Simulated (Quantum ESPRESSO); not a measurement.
**Projected density of states of magnetic NiS**

Where do the states of the two spins of NiS lie?

Method: LDA with U = 6 eV on Ni d (ortho-atomic projectors); plane waves with GBRV 1.5 LDA potentials, no spin-orbit coupling, in Quantum ESPRESSO 7.5.

### 1. Starting point

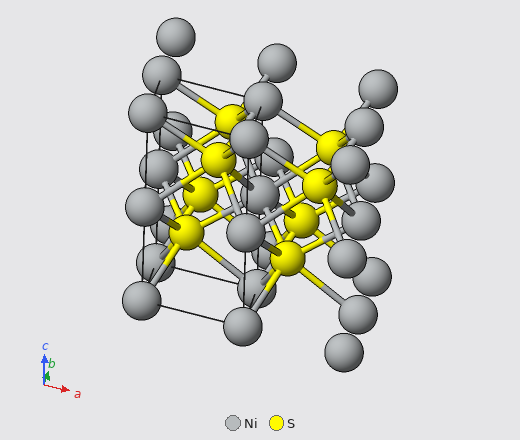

The starting structure, seen slightly off an axis (nickel light grey, sulfur yellow). 2×2×1 cells are drawn. Bonds to atoms that aren't drawn are left out. Some periodic images of atoms are drawn too.

The cell comes from the Crystallography Open Database.

### 2. The magnetic state

This state came out lowest in a comparison of starts that is told elsewhere.

The input, pw.in:

```
&CONTROL
  calculation = 'scf'
  prefix = 'pwscf'
  outdir = './tmp'
  pseudo_dir = './pseudo'
  disk_io = 'low'
/
&SYSTEM
  ibrav = 0
  celldm(1) = 8
  nat = 4
  ntyp = 3
  ecutwfc = 40
  ecutrho = 280
  nbnd = 37
  occupations = 'smearing'
  smearing = 'fd'
  degauss = 0.00367493
  nspin = 2
  starting_magnetization(1) = 0.1111
  starting_magnetization(2) = -0.1111
  starting_magnetization(3) = 0
/
&ELECTRONS
  conv_thr = 8d-09
  electron_maxstep = 150
  mixing_beta = 0.3
/
ATOMIC_SPECIES
Ni1    58.6934 ni_lda_v1.4.uspp.F.UPF
Ni2    58.6934 ni_lda_v1.4.uspp.F.UPF
S      32.0600 s_lda_v1.4.uspp.F.UPF
CELL_PARAMETERS alat
   0.8139050418763    0.0000000000000    0.0000000000000
  -0.4069525209382    0.7048624425379    0.0000000000000
   0.0000000000000    0.0000000000000    1.2767462129503
ATOMIC_POSITIONS crystal
Ni1     0.0000000000    0.0000000000    0.0000000000
Ni2     0.0000000000    0.0000000000    0.5000000000
S       0.3333333333    0.6666666667    0.2750000000
S       0.6666666667    0.3333333333    0.7750000000
K_POINTS automatic
8 8 4 0 0 0
HUBBARD {ortho-atomic}
U Ni1-3d 6.0000
U Ni2-3d 6.0000
```

Command:

```bash
OMP_NUM_THREADS=1 mpirun -n 2 pw.x -nk 2 -in pw.in > pw.out
```

What it wrote:

```text
Program PWSCF v.7.5 starts

     Message from routine setup:
     using ibrav=0 with symmetry is DISCOURAGED, use correct ibrav instead

     K-points division:     npool     =       2
     Subspace diagonalization in iterative solution of the eigenvalue problem:

     bravais-lattice index     =            0
     lattice parameter (alat)  =       8.0000  a.u.
     unit-cell volume          =     375.0185 (a.u.)^3
     number of atoms/cell      =            4
     number of atomic types    =            3
     number of electrons       =        48.00
     number of Kohn-Sham states=           37
     kinetic-energy cutoff     =      40.0000  Ry
     charge density cutoff     =     280.0000  Ry
     scf convergence threshold =      8.0E-09
     mixing beta               =       0.3000
     number of iterations used =            8  plain     mixing
     Exchange-correlation=  SLA  PZ   NOGX NOGC
                           (   1   1   0   0   0   0   0)
     Hubbard projectors: ortho-atomic
     Hubbard parameters of DFT+U (Dudarev formulation) in eV:
     U(Ni1-3d) =  6.0000
     U(Ni2-3d) =  6.0000

     Internal variables: lda_plus_u =T, lda_plus_u_kind = 0

     Internal variables: orbital_resolved =F, hub_pot_fix =F, apply_U = F

     celldm(1)=   8.000000  celldm(2)=   0.000000  celldm(3)=   0.000000
     celldm(4)=   0.000000  celldm(5)=   0.000000  celldm(6)=   0.000000

     crystal axes: (cart. coord. in units of alat)
               a(1) = (   0.813905   0.000000   0.000000 )
               a(2) = (  -0.406953   0.704862   0.000000 )
               a(3) = (   0.000000   0.000000   1.276746 )

     reciprocal axes: (cart. coord. in units 2 pi/alat)
               b(1) = (  1.228645  0.709358 -0.000000 )
               b(2) = (  0.000000  1.418717  0.000000 )
               b(3) = (  0.000000 -0.000000  0.783241 )

     PseudoPot. # 1 for Ni read from file:
     ni_lda_v1.4.uspp.F.UPF
     Pseudo is Ultrasoft + core correction, Zval = 18.0

     PseudoPot. # 2 for Ni read from file:
     ni_lda_v1.4.uspp.F.UPF
     Pseudo is Ultrasoft + core correction, Zval = 18.0

     PseudoPot. # 3 for S  read from file:
     s_lda_v1.4.uspp.F.UPF
     Pseudo is Ultrasoft + core correction, Zval =  6.0

     atomic species   valence    mass     pseudopotential
     Ni1              18.00    58.69340     Ni( 1.00)
     Ni2              18.00    58.69340     Ni( 1.00)
     S                 6.00    32.06000     S ( 1.00)

     Starting magnetic structure
     atomic species   magnetization
     Ni1             0.111
     Ni2            -0.111
     S               0.000

      6 Sym. Ops. (no inversion) found

   Cartesian axes

     site n.     atom                  positions (alat units)
         1        Ni1    tau(   1) = (   0.0000000   0.0000000   0.0000000  )
         2        Ni2    tau(   2) = (   0.0000000   0.0000000   0.6383731  )
         3        S      tau(   3) = (  -0.0000000   0.4699083   0.3511052  )
         4        S      tau(   4) = (   0.4069525   0.2349541   0.9894783  )

     number of k points=    35  Fermi-Dirac smearing, width (Ry)=  0.0037
                       cart. coord. in units 2pi/alat
        k(    1) = (   0.0000000   0.0000000   0.0000000), wk =   0.0039062
        k(    2) = (   0.0000000   0.0000000   0.1958103), wk =   0.0078125
        k(    3) = (   0.0000000   0.0000000  -0.3916205), wk =   0.0039062
        k(    4) = (   0.0000000   0.1773396   0.0000000), wk =   0.0234375
        k(    5) = (   0.0000000   0.1773396   0.1958103), wk =   0.0234375
        [... 30 further k-points ...]

     Dense  grid:    29677 G-vectors     FFT dimensions: (  36,  36,  60)

     Smooth grid:    12803 G-vectors     FFT dimensions: (  27,  27,  45)

     Check: negative core charge=   -0.000009
     Generating pointlists ...
     new r_m :   0.2272 (alat units)  1.8175 (a.u.) for type    1
     new r_m :   0.2272 (alat units)  1.8175 (a.u.) for type    2
     new r_m :   0.2272 (alat units)  1.8175 (a.u.) for type    3

     Initial potential from superposition of free atoms

     starting charge      43.9999, renormalised to      48.0000

     STARTING HUBBARD OCCUPATIONS:

     =================== HUBBARD OCCUPATIONS ===================
     ------------------------ ATOM    1 ------------------------
     Tr[ns(  1)] (up, down, total) =   5.00000  3.00000  8.00000
     Atomic magnetic moment for atom   1 =   2.00000
     [... lines left out ...]
     ------------------------ ATOM    2 ------------------------
     Tr[ns(  2)] (up, down, total) =   3.00000  5.00000  8.00000
     Atomic magnetic moment for atom   2 =  -2.00000
     [... lines left out ...]
     Number of occupied Hubbard levels =   16.0000

     Atomic wfc used for Hubbard projectors are orthogonalized

     Starting wfcs are   34 randomized atomic wfcs +    3 random wfcs

     Self-consistent Calculation

     iteration #  1     ecut=    40.00 Ry     beta= 0.30
     Davidson diagonalization with overlap
     ethr =  1.00E-02,  avg # of iterations =  7.5

     =================== HUBBARD OCCUPATIONS ===================
     ------------------------ ATOM    1 ------------------------
     Tr[ns(  1)] (up, down, total) =   1.41609  0.55773  1.97382
     Atomic magnetic moment for atom   1 =   0.85836
     [... lines left out ...]
     ------------------------ ATOM    2 ------------------------
     Tr[ns(  2)] (up, down, total) =   0.55997  1.41296  1.97293
     Atomic magnetic moment for atom   2 =  -0.85299
     [... lines left out ...]
     Number of occupied Hubbard levels =    3.9468

     total energy              =    -706.09362603 Ry
     estimated scf accuracy    <      89.89780028 Ry

     total magnetization       =     0.02 Bohr mag/cell
     absolute magnetization    =     2.15 Bohr mag/cell

     iteration #  2     ecut=    40.00 Ry     beta= 0.30
     Davidson diagonalization with overlap
     ethr =  1.00E-02,  avg # of iterations =  3.0

     total energy              =    -732.02626357 Ry
     estimated scf accuracy    <      33.30607298 Ry

     total magnetization       =     0.00 Bohr mag/cell
     absolute magnetization    =     0.20 Bohr mag/cell

     [... further iterations left out ...]

     iteration # 19     ecut=    40.00 Ry     beta= 0.30
     Davidson diagonalization with overlap
     ethr =  9.76E-11,  avg # of iterations =  2.0

     total energy              =    -734.30518613 Ry
     estimated scf accuracy    <       0.00000001 Ry

     total magnetization       =    -0.00 Bohr mag/cell
     absolute magnetization    =     2.95 Bohr mag/cell

     iteration # 20     ecut=    40.00 Ry     beta= 0.30
     Davidson diagonalization with overlap
     ethr =  2.67E-11,  avg # of iterations =  2.5

     Magnetic moment per site  (integrated on atomic sphere of radius R)
     atom   1 (R=0.227)  charge= 16.2684  magn=  1.2983
     atom   2 (R=0.227)  charge= 16.2684  magn= -1.2982
     atom   3 (R=0.227)  charge=  3.9265  magn= -0.0219
     atom   4 (R=0.227)  charge=  3.9265  magn=  0.0219

     End of self-consistent calculation

     =================== HUBBARD OCCUPATIONS ===================
     ------------------------ ATOM    1 ------------------------
     Tr[ns(  1)] (up, down, total) =   4.90869  3.60646  8.51515
     Atomic magnetic moment for atom   1 =   1.30223
     [... lines left out ...]
     ------------------------ ATOM    2 ------------------------
     Tr[ns(  2)] (up, down, total) =   3.60647  4.90869  8.51516
     Atomic magnetic moment for atom   2 =  -1.30222
     [... lines left out ...]
     Number of occupied Hubbard levels =   17.0303

     [... lines left out ...]
     the Fermi energy is    12.1821 ev

!    total energy              =    -734.30518616 Ry
     estimated scf accuracy    <          5.0E-09 Ry
     smearing contrib. (-TS)   =      -0.00000132 Ry
     internal energy E=F+TS    =    -734.30518484 Ry

     The total energy is F=E-TS. E is the sum of the following terms:
     one-electron contribution =    -524.06522466 Ry
     hartree contribution      =     285.69747525 Ry
     xc contribution           =     -87.18431669 Ry
     ewald contribution        =    -409.02215425 Ry
     Hubbard energy            =       0.26903550 Ry

     total magnetization       =     0.00 Bohr mag/cell
     absolute magnetization    =     2.95 Bohr mag/cell

     convergence has been achieved in  20 iterations

=------------------------------------------------------------------------------=
   JOB DONE.
=------------------------------------------------------------------------------=
```

The job ended after 76 s (2 MPI ranks of Arm Neoverse V2, shared host; peak memory 0.31 GiB; 2.5 min of CPU time).

Spin moment in the atom's sphere by atom:

```
atom  spin moment in the atom's sphere (μB)
 Ni1                                   1.30
 Ni2                                  -1.30
  S3                                  -0.02
  S4                                   0.02
```

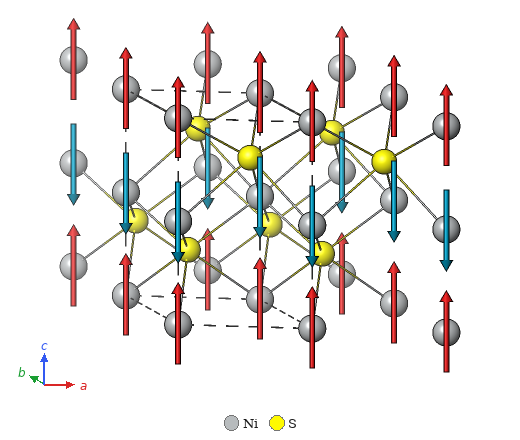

Spin moment in the atom's sphere as arrows, the longest 1.30 μB. Up and down stand for the sign. Arrows give size and sign along the axis of quantisation, drawn up and down the page. The two directions have two colours. Bonds to atoms that aren't drawn are left out. 2×2×1 cells are drawn. Some periodic images of atoms are drawn too.

Numbers from this step:

* smearing term TS: 1.79e-5 eV
* magnetization: 0 μB
* absolute magnetization: 2.948 μB
* final state: antiferromagnetic

### 3. Projected density of states

The input, projwfc.in:

```
&PROJWFC
  prefix = 'pwscf'
  outdir = './tmp'
  filpdos = 'pdos'
  ngauss = 0
  degauss = 0.01
  DeltaE = 0.05
  Emin = 3.18
  Emax = 17.18
/
```

Command:

```bash
OMP_NUM_THREADS=1 mpirun -n 2 projwfc.x -nk 2 -in projwfc.in > projwfc.out
```

What it wrote:

```text
[banner, memory and clock lines left out]
Program PROJWFC v.7.5 starts

     [... lines left out ...]
     IMPORTANT: XC functional enforced from input :
     Exchange-correlation= PZ
                           (   1   1   0   0   0   0   0)
     Any further DFT definition will be discarded
     Please, verify this is what you really want

     G-vector sticks info

     Check: negative core charge=   -0.000009

     Gaussian broadening (read from input): ngauss,degauss=   0    0.010000

     Calling projwave ....

  Problem Sizes
  natomwfc =           34
  nbnd     =           37
  nkstot   =           70
  npwx     =         1640
  nkb      =           72

     Atomic states used for projection
     (read from pseudopotential files):

     state #   1: atom   1 (Ni1), wfc  1 (l=0 m= 1)
     state #   2: atom   1 (Ni1), wfc  2 (l=1 m= 1)
     state #   3: atom   1 (Ni1), wfc  2 (l=1 m= 2)
     state #   4: atom   1 (Ni1), wfc  2 (l=1 m= 3)
     state #   5: atom   1 (Ni1), wfc  3 (l=2 m= 1)
     state #   6: atom   1 (Ni1), wfc  3 (l=2 m= 2)
     state #   7: atom   1 (Ni1), wfc  3 (l=2 m= 3)
     state #   8: atom   1 (Ni1), wfc  3 (l=2 m= 4)
     state #   9: atom   1 (Ni1), wfc  3 (l=2 m= 5)
     state #  10: atom   1 (Ni1), wfc  4 (l=0 m= 1)
     state #  11: atom   1 (Ni1), wfc  5 (l=1 m= 1)
     state #  12: atom   1 (Ni1), wfc  5 (l=1 m= 2)
     state #  13: atom   1 (Ni1), wfc  5 (l=1 m= 3)
     state #  14: atom   2 (Ni2), wfc  1 (l=0 m= 1)
     state #  15: atom   2 (Ni2), wfc  2 (l=1 m= 1)
     state #  16: atom   2 (Ni2), wfc  2 (l=1 m= 2)
     state #  17: atom   2 (Ni2), wfc  2 (l=1 m= 3)
     state #  18: atom   2 (Ni2), wfc  3 (l=2 m= 1)
     state #  19: atom   2 (Ni2), wfc  3 (l=2 m= 2)
     state #  20: atom   2 (Ni2), wfc  3 (l=2 m= 3)
     state #  21: atom   2 (Ni2), wfc  3 (l=2 m= 4)
     state #  22: atom   2 (Ni2), wfc  3 (l=2 m= 5)
     state #  23: atom   2 (Ni2), wfc  4 (l=0 m= 1)
     state #  24: atom   2 (Ni2), wfc  5 (l=1 m= 1)
     state #  25: atom   2 (Ni2), wfc  5 (l=1 m= 2)
     state #  26: atom   2 (Ni2), wfc  5 (l=1 m= 3)
     state #  27: atom   3 (S  ), wfc  1 (l=0 m= 1)
     state #  28: atom   3 (S  ), wfc  2 (l=1 m= 1)
     state #  29: atom   3 (S  ), wfc  2 (l=1 m= 2)
     state #  30: atom   3 (S  ), wfc  2 (l=1 m= 3)
     state #  31: atom   4 (S  ), wfc  1 (l=0 m= 1)
     state #  32: atom   4 (S  ), wfc  2 (l=1 m= 1)
     state #  33: atom   4 (S  ), wfc  2 (l=1 m= 2)
     state #  34: atom   4 (S  ), wfc  2 (l=1 m= 3)

 [... projections of the bands left out ...]

Lowdin Charges:

     Atom #   1: total charge =  18.2009, s =  2.4784, p =  7.2074, d =  8.5151,
                 spin up      =   9.7374, s =  1.2362,
                 spin up      =   9.7374, p =  3.5925, pz=  1.1964, px=  1.1980, py=  1.1980,
                 spin up      =   9.7374, d =  4.9087, dz2=  0.9797, dxz=  0.9814, dyz=  0.9814, dx2-y2=  0.9831, dxy=  0.9831,
                 spin down    =   8.4635, s =  1.2421,
                 spin down    =   8.4635, p =  3.6149, pz=  1.1989, px=  1.2080, py=  1.2080,
                 spin down    =   8.4635, d =  3.6065, dz2=  0.9693, dxz=  0.5549, dyz=  0.5549, dx2-y2=  0.7637, dxy=  0.7637,
                 polarization =   1.2739, s = -0.0059, p = -0.0224, d =  1.3022,
     Atom #   2: total charge =  18.2009, s =  2.4784, p =  7.2074, d =  8.5152,
                 spin up      =   8.4635, s =  1.2421,
                 spin up      =   8.4635, p =  3.6149, pz=  1.1989, px=  1.2080, py=  1.2080,
                 spin up      =   8.4635, d =  3.6065, dz2=  0.9693, dxz=  0.5549, dyz=  0.5549, dx2-y2=  0.7637, dxy=  0.7637,
                 spin down    =   9.7374, s =  1.2362,
                 spin down    =   9.7374, p =  3.5925, pz=  1.1964, px=  1.1980, py=  1.1980,
                 spin down    =   9.7374, d =  4.9087, dz2=  0.9797, dxz=  0.9814, dyz=  0.9814, dx2-y2=  0.9831, dxy=  0.9831,
                 polarization =  -1.2739, s =  0.0059, p =  0.0224, d = -1.3022,
     Atom #   3: total charge =   5.6999, s =  1.5690, p =  4.1309, d =  0.0000,
                 spin up      =   2.8272, s =  0.7840,
                 spin up      =   2.8272, p =  2.0431, pz=  0.7172, px=  0.6630, py=  0.6630,
                 spin up      =   2.8272, d =  0.0000, dz2=  0.0000, dxz=  0.0000, dyz=  0.0000, dx2-y2=  0.0000, dxy=  0.0000,
                 spin down    =   2.8727, s =  0.7850,
                 spin down    =   2.8727, p =  2.0877, pz=  0.7008, px=  0.6934, py=  0.6934,
                 spin down    =   2.8727, d =  0.0000, dz2=  0.0000, dxz=  0.0000, dyz=  0.0000, dx2-y2=  0.0000, dxy=  0.0000,
                 polarization =  -0.0455, s = -0.0010, p = -0.0446, d =  0.0000,
     Atom #   4: total charge =   5.6999, s =  1.5690, p =  4.1309, d =  0.0000,
                 spin up      =   2.8727, s =  0.7850,
                 spin up      =   2.8727, p =  2.0877, pz=  0.7008, px=  0.6934, py=  0.6934,
                 spin up      =   2.8727, d =  0.0000, dz2=  0.0000, dxz=  0.0000, dyz=  0.0000, dx2-y2=  0.0000, dxy=  0.0000,
                 spin down    =   2.8272, s =  0.7840,
                 spin down    =   2.8272, p =  2.0431, pz=  0.7172, px=  0.6630, py=  0.6630,
                 spin down    =   2.8272, d =  0.0000, dz2=  0.0000, dxz=  0.0000, dyz=  0.0000, dx2-y2=  0.0000, dxy=  0.0000,
                 polarization =   0.0455, s =  0.0010, p =  0.0446, d =  0.0000,
     Spilling Parameter:   0.0041
```

Elapsed: 1.8 s, on 2 MPI ranks; peak memory 0.09 GiB; 3.7 s of CPU time.

The density of states has structure finer than the step of the table below, so its rows give means over 1 eV, whole bins alone (the curve runs from -9.00 to 5.05 eV). Peaks (eV: height): up = down -6.8: 3.82, -6.1: 3.18, -5.0: 3.61, -3.4: 2.66; Ni1 d up = Ni2 d down -6.8: 2.69, -5.8: 2.32; Ni1 d down -4.6: 1.88, -4.0: 1.27, 0.8: 1.28; Ni2 d up -4.6: 1.88, -4.0: 1.27, 0.8: 1.28; S3 p up -7.2: 0.413, -3.3: 0.582, -1.8: 0.472, 1.1: 0.333.

Gaussian broadening of 0.136 eV on the SCF mesh. Density of states against energy, zero at the Fermi level; means over each step; values in states/eV/cell:

```
energy (eV)  up = down  Ni1 d up = Ni2 d down  Ni1 d down  Ni2 d up  S3 p up  S3 p down
         -8      0.236                 0.0537      0.0176    0.0176   0.0548     0.0598
         -7       2.41                   1.33       0.103     0.103    0.328      0.383
         -6       2.76                   1.85       0.277     0.277    0.209      0.189
         -5       2.83                  0.996        1.13      1.13    0.249      0.193
         -4       1.90                  0.195        1.05      1.05    0.225      0.224
         -3       1.70                  0.177       0.585     0.585    0.412      0.315
         -2       1.40                  0.174       0.348     0.348    0.313      0.407
         -1      0.730                 0.0814      0.0772    0.0772    0.213      0.274
          0      0.142                0.00486      0.0759    0.0760   0.0206     0.0243
          1       1.73                 0.0247        1.09      1.09    0.225      0.191
          2      0.178                0.00425      0.0880    0.0880   0.0379     0.0319
          3      0.145                 9.0e-4     0.00361   0.00361  0.00389    0.00435
          4      0.620                0.00499      0.0162    0.0162   0.0355     0.0368
```

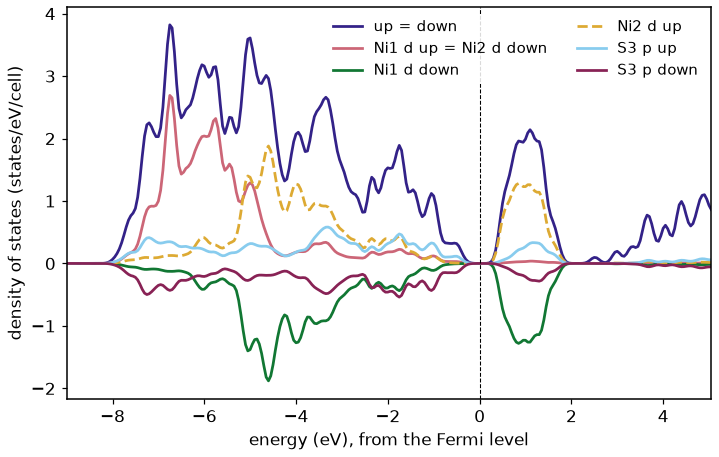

Density of states against energy. Down spins are drawn negative.

### 4. Results

| Item | Value |
| --- | --- |
| state | antiferromagnetic |
| largest moment in a sphere | 1.30 μB |

In words: The most distinct maxima of the density of states (up = down) lie at -6.75, -6.05, -5.00, -3.35 and 1.10 eV, the highest at -6.75 eV. These are Kohn–Sham states without spin–orbit coupling, on the mesh of the self-consistent run. The moments are opposed on like sites, so the totals of the two spins are equal and the projections on single atoms show the splitting.

[Logs and program files are shortened in this print: banners, set-up blocks, solver, clock and traceback lines can be left out without a mark of their own.]

[Logs are printed without paths, hosts, clocks, repeated set-up lines and the standing remarks that a program may print on its own settings, such as how far it seeks lower states.]

[Hosts, paths, dates, database ids (printed as entryN), source tags and the programs' standing remarks are cut or masked in the printed files.]

[Where a cell is said to come from a database of computed structures, the database is the Materials Project.]
